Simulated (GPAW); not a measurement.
# RuN (F-43m): the N K absorption edge

What does one-electron theory with a core hole give for the N K edge of RuN (F-43m)?

Calculated with GPAW 26.7.0; X-ray absorption from dipole matrix elements to empty bands, plane-wave PAW LDA.

### Step 1. Starting point

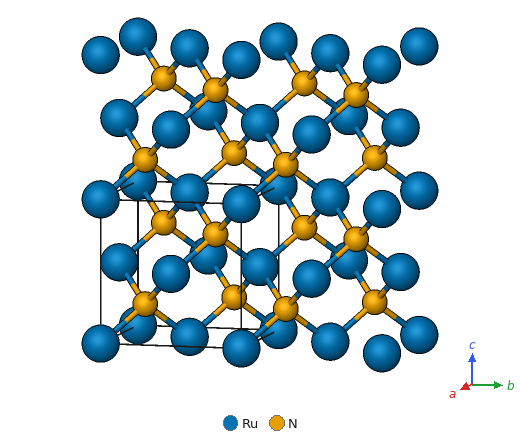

The cell as given, slightly off an axis (ruthenium blue, nitrogen orange). 1×2×2 cells are drawn. This picture shows the conventional cell, with its axes. Bonds to atoms that aren't drawn are left out. Some periodic images of atoms are drawn too.

### Step 2. Ground state of the crystal

The ground state comes first: it tells whether the system has a gap, which decides how the excited electron is treated.

Contents of scf.py:

```python
import numpy as np
from ase import Atoms
from ase.parallel import parprint, paropen
from gpaw import GPAW, PW, FermiDirac, Mixer, MixerDif, setup_paths
from gpaw.test import gen
setup_paths.insert(0, '.')
gen('N', name='nch1s', xcname='LDA', corehole=(1, 0, 0), write_xml=True)
from gpaw.mpi import world
world.barrier()

atoms = Atoms('RuN',
    cell=[[0, 2.282137, 2.282137],
     [2.282137, 0, 2.282137],
     [2.282137, 2.282137, 0]],
    scaled_positions=[[0, 0, 0],
     [0.25, 0.25, 0.25]],
    pbc=True)
atoms.calc = calc = GPAW(legacy_gpaw=True, mode=PW(500, force_complex_dtype=True), xc='LDA', setups={1: 'nch1s'},
    kpts={'size': (9, 9, 9), 'gamma': True}, occupations=FermiDirac(0.05),
    charge=0, mixer=Mixer(0.1, 5, 50), maxiter=150,
    convergence={'density': 0.0001, 'eigenstates': 1e-6}, txt='scf.txt')
energy = atoms.get_potential_energy() + calc.get_reference_energy()
ef = calc.get_fermi_level()
out = dict(energy=energy, fermi=ef, forces=atoms.get_forces().tolist())
parprint(f'all-electron energy {energy:.4f} eV, Fermi level {ef:.4f} eV')
ev = np.array([[calc.get_eigenvalues(k, s) for k in range(len(calc.get_ibz_k_points()))] for s in range(calc.get_number_of_spins())])
out['homo'], out['lumo'], out['counts'] = ev[ev < ef].max(), ev[ev > ef].min(), sorted(set((ev < ef).sum((0, 2)).tolist()))
out['filled'] = (ev[:, 0] < ef).sum(1).tolist()
import json
with paropen('out.json', 'w') as f:
    json.dump(out, f)
```

Run with:

```console
$ OMP_NUM_THREADS=1 mpirun -n 2 gpaw python scf.py
```

Numbers of over 12 decimals in the logs are rounded to 6 here.

Output:

```text
Input parameters:
  convergence: {density: 0.0001,
                eigenstates: 1e-06}
  kpts: {gamma: True,
         size: (9, 9, 9)}
  maxiter: 150
  mixer: {backend: pulay,
          beta: 0.1,
          method: separate,
          nmaxold: 5,
          weight: 50}
  mode: {ecut: 500.0,
         force_complex_dtype: True,
         name: pw}
  occupations: {fixmagmom: False,
                name: fermi-dirac,
                width: 0.05}
  setups: {1: nch1s}

Initialize ...

[... PAW data sets ...]

Reference energy: -124594.289399  # eV

Spin-paired calculation

[... convergence settings ...]
Symmetries present (total): 24
  [... symmetry matrices ...]

729 k-points: 9 x 9 x 9 Monkhorst-Pack grid
35 k-points in the irreducible part of the Brillouin zone
       k-points in crystal coordinates                weights
   0:     0.00000000    0.00000000    0.00000000          1/729
   1:     0.11111111    0.11111111    0.00000000          6/729
   2:     0.11111111    0.11111111    0.11111111          8/729
   3:     0.22222222    0.11111111    0.11111111         12/729
   4:     0.22222222    0.22222222    0.00000000          6/729
   5:     0.22222222    0.22222222    0.11111111         24/729
   6:     0.22222222    0.22222222    0.22222222          8/729
   7:     0.33333333    0.22222222    0.11111111         24/729
   8:     0.33333333    0.22222222    0.22222222         24/729
   9:     0.33333333    0.33333333   -0.33333333         12/729
          ...
  34:     0.44444444    0.44444444    0.44444444          8/729

Wave functions: Plane wave expansion
  Cutoff energy: 500.000 eV
  Number of coefficients (min, max): 585, 620
  Pulay-stress correction: 0.000000 eV/Ang^3 (de/decut=0.000000)
  Using FFTW library
  Wavefunction extrapolation:
    Improved wavefunction reuse through dual PAW basis

Occupation numbers: Fermi-Dirac:
  width: 0.0500  # eV

Eigensolver
   Davidson(niter=2)

Densities:
  Coarse grid: 18*18*18 grid
  Fine grid: 36*36*36 grid
  Total Charge: 0.000000

Density mixing:
  Method: separate
  Backend: pulay
  Linear mixing parameter: 0.1
  old densities: 5
  Width of damping distribution: 1.1
  Damping of long wavelength oscillations: 50

[... Hamiltonian set-up ...]
Number of atoms: 2
Number of atomic orbitals: 17
Number of bands in calculation: 17
Number of valence electrons: 21
Bands to converge: occupied

... initialized

Initializing position-dependent things.

Density initialized from atomic densities
Creating initial wave functions:
  17 bands from LCAO basis set

           N
       Ru

Atomic positions and initial magnetic moments

Positions:
   0 Ru     0.000000    0.000000    0.000000    ( 0.0000,  0.0000,  0.0000)
   1 N      1.141069    1.141069    1.141069    ( 0.0000,  0.0000,  0.0000)

Unit cell:
           periodic     x           y           z      points  spacing
  1. axis:    yes    0.000000    2.282137    2.282137    18     0.1464
  2. axis:    yes    2.282137    0.000000    2.282137    18     0.1464
  3. axis:    yes    2.282137    2.282137    0.000000    18     0.1464

  Lengths:   3.227429   3.227429   3.227429
  Angles:   60.000000  60.000000  60.000000

Effective grid spacing dv^(1/3) = 0.1597

iter:   1   -21.382384
iter:   2   -19.997209   -1.53  -1.12
iter:   3   -19.308152   -1.56  -1.29
iter:   4   -19.296533   -3.12  -1.59
iter:   5   -19.230918   -2.57  -1.67
iter:   6   -19.229615   -4.48  -2.47
iter:   7   -19.230273c  -3.59  -2.65
iter:   8   -19.228595c  -4.36  -2.56
iter:   9   -19.228592c  -6.10c -3.41
iter:  10   -19.228569c  -5.80  -3.51
iter:  11   -19.228569c  -6.66c -4.20c

Converged after 11 iterations.

Dipole moment: (-1.323731, -1.323731, -1.323731) |e|*Ang

Energy contributions relative to reference atoms: (reference = -124594.289399)

Kinetic:         +0.906484
Potential:       -4.912753
External:        +0.000000
XC:             -14.709081
Entropy (-ST):   -0.006844
Local:           -0.509797
SIC:             +0.000000
--------------------------
Free energy:    -19.231991
Extrapolated:   -19.228569

Showing only first 2 kpts
 Kpt  Band  Eigenvalues  Occupancy
  0     8      8.22764    2.00000
  0     9      8.22764    2.00000
  0    10     11.02734    0.00000
  0    11     14.14805    0.00000

  1     8      7.92588    2.00000
  1     9      8.33303    2.00000
  1    10     11.73210    0.00000
  1    11     13.90481    0.00000

Fermi level: 9.81182

No gap
No difference between direct/indirect transitions

Forces in eV/Ang:
  0 Ru    0.00000    0.00000    0.00000
  1 N    -0.00000   -0.00000   -0.00000
Scalar-relativistic atomic LDA calculation for N (Nitrogen, Z=7)
Core hole in 1s state (1s occupation: 2.0)
300 radial gridpoints.
|------------------------------------------------|
|------------------------------------------------|
[... the atom generator's iteration count ...]

Energy contributions:
-------------------------
Kinetic:      +53.816217
XC:            -6.142385
Potential:   -101.727472
-------------------------
Total:        -54.053639

state      eigenvalue         ekin         rmax
-----------------------------------------------
1s^2.0 :   -14.019608    21.782698        0.149
2s^2.0 :    -0.676924     2.368146        1.016
2p^3.0 :    -0.265967     1.838177        0.965
-----------------------------------------------
(units: Bohr and Hartree)

Generating PAW setup
Kinetic energy of the core from tauc = 43.592016
Cutoffs:
rc(s)=1.140
rc(p)=1.000
rc(d)=1.090
rc(vbar)=1.120
rc(comp)=1.090
rc(nct)=1.140

Kinetic energy of the core states: 43.565395
Charge: 0.0
Core electrons: 2.0
Valence electrons: 5.0
Pseudo-core charge: 0.013034
Shape function alpha=8.417
Pseudo-electron charge 5.012684
state    eigenvalue         norm
--------------------------------
2s(2) :    -0.676924     1.071713
*s    :     0.323076
2p(3) :    -0.265967     0.952074
*p    :     0.734033
*d    :     0.000000
--------------------------------

Diagonalizing with gridspacing h=0.050

state   all-electron     PAW
-------------------------------
2s:      -0.676924    -0.677975
2p:      -0.265967    -0.268121
*d:                    0.048644
*f:                    0.076426
-------------------------------
all-electron energy -124613.5180 eV, Fermi level 9.8118 eV
```

Run time: 5.8 s. Hardware: 2 MPI ranks of Arm Neoverse V2, shared host; peak memory 0.17 GiB; 12 s of CPU time.

The mesh shows no gap, so the system is treated as a metal and the core electron is put at the Fermi level (neutral cell).

### Step 3. Spectrum without a core hole, N atom 2

This cheap baseline ignores the attraction of the hole: it shows the absorber's empty states as they are in the ground state. The data set with a hole of occupation 0 only carries the core orbital.

The absorber has 4 Ru at 1.98 Å (tetrahedral, site symmetry -43m).

Contents of xas.py:

```python
import numpy as np
from ase import Atoms
from ase.parallel import parprint, paropen
from gpaw import GPAW, PW, FermiDirac, Mixer, MixerDif, setup_paths
from gpaw.test import gen
setup_paths.insert(0, '.')
gen('N', name='nch1s', xcname='LDA', corehole=(1, 0, 0), write_xml=True)
from gpaw.mpi import world
world.barrier()

atoms = Atoms('RuN',
    cell=[[0, 2.282137, 2.282137],
     [2.282137, 0, 2.282137],
     [2.282137, 2.282137, 0]],
    scaled_positions=[[0, 0, 0],
     [0.25, 0.25, 0.25]],
    pbc=True)
atoms.calc = calc = GPAW(legacy_gpaw=True, mode=PW(500, force_complex_dtype=True), xc='LDA', setups={1: 'nch1s'},
    kpts={'size': (13, 13, 13), 'gamma': True}, occupations=FermiDirac(0.1),
    charge=0, mixer=Mixer(0.1, 5, 50), maxiter=150,
    convergence={'density': 0.0001, 'eigenstates': 1e-6}, txt='scf.txt')
energy = atoms.get_potential_energy() + calc.get_reference_energy()
ef = calc.get_fermi_level()
out = dict(energy=energy, fermi=ef, forces=atoms.get_forces().tolist())
parprint(f'all-electron energy {energy:.4f} eV, Fermi level {ef:.4f} eV')
ev = np.array([[calc.get_eigenvalues(k, s) for k in range(len(calc.get_ibz_k_points()))] for s in range(calc.get_number_of_spins())])
out['homo'], out['lumo'], out['counts'] = ev[ev < ef].max(), ev[ev > ef].min(), sorted(set((ev < ef).sum((0, 2)).tolist()))
out['filled'] = (ev[:, 0] < ef).sum(1).tolist()

from ase.units import Ha
from gpaw.xas import dipole_matrix_elements
nb = int(calc.get_number_of_electrons() / 2) + 23
top = nb
nscf = calc.fixed_density(kpts={'size': (8, 8, 8), 'gamma': True},
    convergence={'eigenstates': 1.0}, txt='nscf.txt')
nscf.diagonalize_full_hamiltonian(nbands=nb)
cell = atoms.cell.array
ops = [cell.T @ U.T @ np.linalg.inv(cell.T) for U in nscf.wfs.kd.symmetry.op_scc]
E = np.arange(-25, 34, 0.1)
fwhm = np.interp(E, [4, 25], [0.9, 3.5])
Y, X, zero, highest = 0, 0, 1e9, 1e9
for spin in range(nscf.get_number_of_spins()):
    wfs = nscf.wfs
    A = dipole_matrix_elements(wfs.setups[1])
    eps = np.zeros((wfs.kd.nibzkpts, nb))
    d = np.zeros((3, A.shape[1], wfs.kd.nibzkpts, nb), complex)
    for kpt in wfs.kpt_u:
        if kpt.s == spin and 1 in kpt.P_ani:
            eps[kpt.k] = kpt.eps_n * Ha
            d[:, :, kpt.k] = (kpt.weight * wfs.nspins / 2) ** 0.5 * np.inner(A, kpt.P_ani[1])
    world.sum(eps)
    world.sum(d)
    T = np.einsum('amkn,bmkn->abkn', d, d.conj()).real
    T = sum(np.einsum('ai,ijkn,bj->abkn', R, T, R) for R in ops) / len(ops)
    empty = eps > ef
    zero, highest = min(zero, eps[empty].min()), min(highest, eps[:, top - 1].min())
    lines = [(eps, T, empty)] if spin == 0 else lines + [(eps, T, empty)]
for eps, T, empty in lines:
    f = np.einsum('aakn->akn', T).reshape(3, -1)
    x = eps.ravel() - zero
    w = np.interp(x, E, fwhm) / 2.35482
    g = np.exp(-0.5 * ((E[:, None] - x) / w) ** 2) / (w * (2 * np.pi) ** 0.5)
    Y = Y + (f * empty.ravel()) @ g.T
    X = X + (f * ~empty.ravel()) @ g.T
out.update(E=E.round(2).tolist(), xas=Y.tolist(), xes=X.tolist(), zero=zero, valid=highest - zero, nk=len(eps), nb=nb)
for i in range(0, len(E), 10):
    parprint(f'{E[i]:7.2f}', *(f'{v:10.3e}' for v in Y[:, i]))
import json
with paropen('out.json', 'w') as f:
    json.dump(out, f)
```

Run with:

```console
$ OMP_NUM_THREADS=1 mpirun -n 2 gpaw python xas.py
```

Output:

```text
Input parameters:
  convergence: {density: 0.0001,
                eigenstates: 1e-06}
  kpts: {gamma: True,
         size: (13, 13, 13)}
  maxiter: 150
  mixer: {backend: pulay,
          beta: 0.1,
          method: separate,
          nmaxold: 5,
          weight: 50}
  mode: {ecut: 500.0,
         force_complex_dtype: True,
         name: pw}
  occupations: {fixmagmom: False,
                name: fermi-dirac,
[...]
*p    :     0.734033
*d    :     0.000000
--------------------------------

Diagonalizing with gridspacing h=0.050

state   all-electron     PAW
-------------------------------
2s:      -0.676924    -0.677975
2p:      -0.265967    -0.268121
*d:                    0.048644
*f:                    0.076426
-------------------------------
all-electron energy -124613.5177 eV, Fermi level 9.8099 eV
[...]
32.00  9.947e-05  9.947e-05  9.947e-05
  33.00  1.056e-04  1.056e-04  1.056e-04
[key lines of the parts left out:]
Converged after 11 iterations.
Dipole moment: (-1.324784, -1.324784, -1.324784) |e|*Ang
Free energy:    -19.248666
Fermi level: 9.80991
```

Elapsed: 19 s, on 2 MPI ranks; peak memory 0.23 GiB.

The N K spectrum, N atom 2, no core hole (energy from the lowest empty level; intensity scaled to a mean of 1 over the first 20 eV):

```csv
E (eV),intensity
-2.0,0.00
-0.5,0.16
1.0,1.32
2.5,3.68
4.0,2.05
5.5,0.42
7.0,0.45
8.5,0.78
10.0,1.13
11.5,0.92
13.0,1.12
14.5,0.94
16.0,0.56
17.5,0.26
19.0,0.30
20.5,0.46
22.0,0.70
23.5,0.77
25.0,0.73
26.5,0.70
28.0,0.58
29.5,0.48
31.0,0.53
```

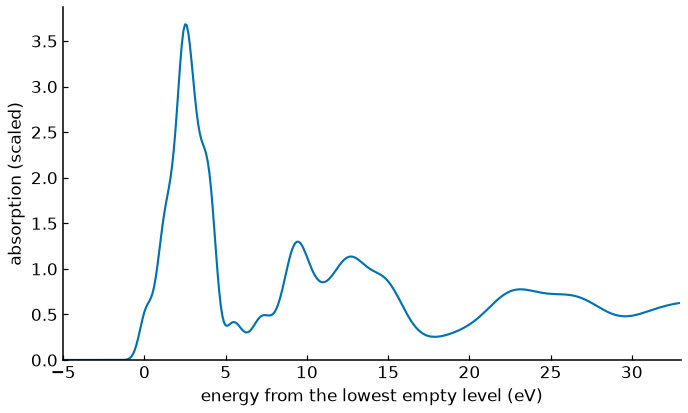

The N K edge, N atom 2, no core hole: main maxima at 2.5, 9.4 and 12.7 eV.

Main maxima below 24 eV (height): 2.5 eV (3.68), 9.4 eV (1.30), 12.7 eV (1.14) and 23.2 eV (0.78). A K edge sees empty p states; the first features are N p mixed into the empty d states of the Ru neighbours, and the broad ones above probably into the cations' higher empty bands.

The same matrix elements for filled bands give the N K emission of N atom 2 (ground-state approximation; energy from the lowest empty level, largest value 1):

```csv
E (eV),emission
-24.0,0.00
-22.5,0.00
-21.0,0.00
-19.5,0.00
-18.0,0.00
-16.5,0.00
-15.0,0.00
-13.5,0.00
-12.0,0.00
-10.5,0.00
-9.0,0.00
-7.5,0.37
-6.0,0.96
-4.5,0.21
-3.0,0.04
-1.5,0.08
0.0,0.11
1.5,0.00
3.0,0.00
```

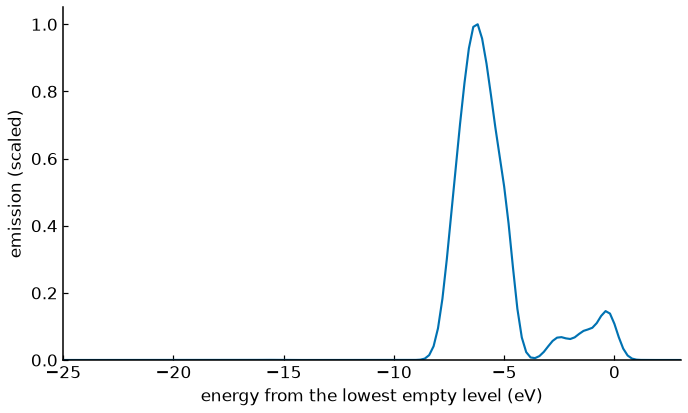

X-ray emission from the filled bands.

Emission maxima: -6.2 eV (1.00) and -0.4 eV (0.15).

### Step 4. Supercell without a hole, the energy reference

The photon energy needs a difference of total energies, so the cell and mesh of the coming hole run are first run without a hole.

Changes to scf.py since step 2:

```diff
@@ -10,11 +10,21 @@
 
-atoms = Atoms('RuN',
-    cell=[[0, 2.282137, 2.282137],
-     [2.282137, 0, 2.282137],
-     [2.282137, 2.282137, 0]],
+atoms = Atoms('Ru6N6',
+    cell=[[2.282137, 4.564274, 2.282137],
+     [4.564274, -2.282137, -2.282137],
+     [-2.282137, 4.564274, -2.282137]],
     scaled_positions=[[0, 0, 0],
-     [0.25, 0.25, 0.25]],
+     [0.5, 0.33333333, 0.16666667],
+     [0, 0.66666667, 0.33333333],
+     [0, 0.33333333, 0.66666667],
+     [0.5, 0.66666667, 0.83333333],
+     [0.5, 0, 0.5],
+     [0.375, 0, 0.875],
+     [0.875, 0.33333333, 0.04166667],
+     [0.375, 0.66666667, 0.20833333],
+     [0.375, 0.33333333, 0.54166667],
+     [0.875, 0.66666667, 0.70833333],
+     [0.875, 0, 0.375]],
     pbc=True)
-atoms.calc = calc = GPAW(legacy_gpaw=True, mode=PW(500, force_complex_dtype=True), xc='LDA', setups={1: 'nch1s'},
-    kpts={'size': (9, 9, 9), 'gamma': True}, occupations=FermiDirac(0.05),
+atoms.calc = calc = GPAW(legacy_gpaw=True, mode=PW(500, force_complex_dtype=True), xc='LDA', setups={6: 'nch1s'},
+    kpts={'size': (3, 4, 4), 'gamma': True}, occupations=FermiDirac(0.1),
     charge=0, mixer=Mixer(0.1, 5, 50), maxiter=150,
```

Run with:

```console
$ OMP_NUM_THREADS=1 mpirun -n 2 gpaw python scf.py
```

Output:

```text
Input parameters:
  convergence: {density: 0.0001,
                eigenstates: 1e-06}
  kpts: {gamma: True,
         size: (3, 4, 4)}
  maxiter: 150
  mixer: {backend: pulay,
          beta: 0.1,
          method: separate,
          nmaxold: 5,
          weight: 50}
  mode: {ecut: 500.0,
         force_complex_dtype: True,
         name: pw}
  occupations: {fixmagmom: False,
                name: fermi-dirac,
[...]
2s(2) :    -0.676924     1.071713
*s    :     0.323076
2p(3) :    -0.265967     0.952074
*p    :     0.734033
*d    :     0.000000
--------------------------------

Diagonalizing with gridspacing h=0.050

state   all-electron     PAW
-------------------------------
2s:      -0.676924    -0.677975
2p:      -0.265967    -0.268121
*d:                    0.048644
*f:                    0.076426
-------------------------------
all-electron energy -747681.1205 eV, Fermi level 9.8074 eV
[key lines of the parts left out:]
Converged after 12 iterations.
Dipole moment: (4.086253, -0.229419, 4.086253) |e|*Ang
Free energy:   -115.505305
Fermi level: 9.80737
```

It took 59 s on 2 MPI ranks; peak memory 0.32 GiB.

Reference energy: -747681.120 eV with the cores included.

[end of part 1 of 2]

[Banner, clock and machine lines of the logs are left out without a mark of their own.]

[Logs are printed without paths, hosts, clocks, repeated set-up lines and the standing remarks that a program may print on its own settings, such as how far it seeks lower states.]

[Hosts, paths, dates, database ids (printed as entryN), source tags and the programs' standing remarks are cut or masked in the printed files.]

[Lists of maxima count a maximum above −3 eV only where it reaches 4 % of the highest in the window and stands out from its surroundings by 2 % of it (1.5 % where it reaches 55 %); shoulders and weaker maxima are passed over, and of the rest the first, up to two pre-edge ones and the few strongest are named.]
